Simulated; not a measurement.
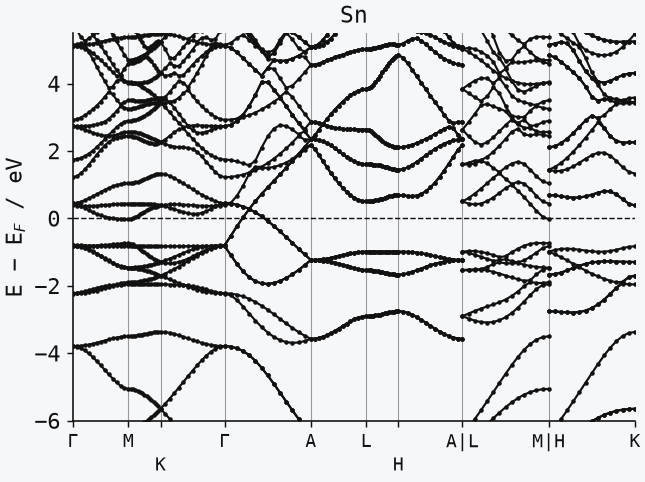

Band structure. Energies are counted from the Fermi level.

### Which Bravais lattice do the labels of the path belong to?

A hexagonal (primitive) lattice: the path Γ–M–K–Γ–A–L–H–A|L–M|H–K runs through the special points of its Brillouin zone.

System: Sn, space group P6_3/mmc (No. 194), 6 atoms in the cell; a = 8.58 Å, b = 8.58 Å, c = 4.79 Å, α = 90.00°, β = 90.00°, γ = 120.00°.

Method: DFT PBE, scalar-relativistic, plane waves, PAW, no spin polarisation, 6×6×8 k mesh, 420 eV cutoff, Gaussian smearing of 0.1 eV.

### Metal, semiconductor or insulator?

A metal: bands cross the Fermi level along this path.

### Which levels at Γ lie nearest to the Fermi level?

At Γ the nearest levels lie 0.80 eV below and 0.39 eV above the Fermi level.

The structure is an invented one, so it need not be a known or stable phase.

The PBE single point behind this (6 atoms in its input) took 2.5 min on one thread of Arm Neoverse V2, with a peak memory of 1.3 GiB. The host was shared, and the program was a development build.
